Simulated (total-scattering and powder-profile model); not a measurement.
# LiVO₂: G(r) from the crystal structure

LiVO₂, trigonal, space group R3̄m (No. 166); a = 2.837 Å and c = 14.773 Å. G(r) = 4πr(ρ(r) − ρ₀) was simulated for X-rays from the atoms' positions and thermal motion, cut at Q = 24 Å⁻¹ as a measurement would be.

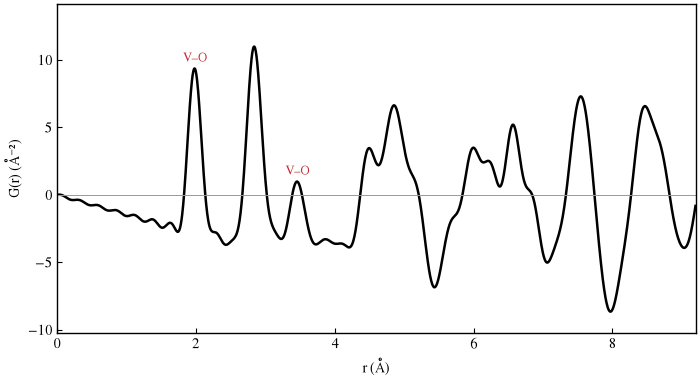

The first peak, at 1.98 Å, comes from V–O pairs: in the structure V has six O neighbours at 1.98 Å. Li–O pairs at 2.12 Å lie under the same peak or beside it. Next come O–O pairs at 2.76 to 2.84 Å, Li–Li pairs at 2.84 Å and V–V pairs at 2.84 Å. Below the first distance there are no pairs, so G(r) falls along −4πρ₀r, here with ρ₀ = 0.117 atoms/Å³; the ripples on that line and between the peaks come from the cut at Q = 24 Å⁻¹. With X-rays a pair counts by the product of its electrons: V–V weighs 59 times as much as Li–Li.

| pair | distance (Å) | neighbours per first atom |
| --- | --- | --- |
| V–O | 1.98 | 6 |
| Li–O | 2.12 | 6 |
| O–O | 2.76 to 2.84 | 9 |
| Li–Li | 2.84 | 6 |
| V–V | 2.84 | 6 |
| Li–V | 2.96 | 6 |
| O–O | 3.16 | 3 |
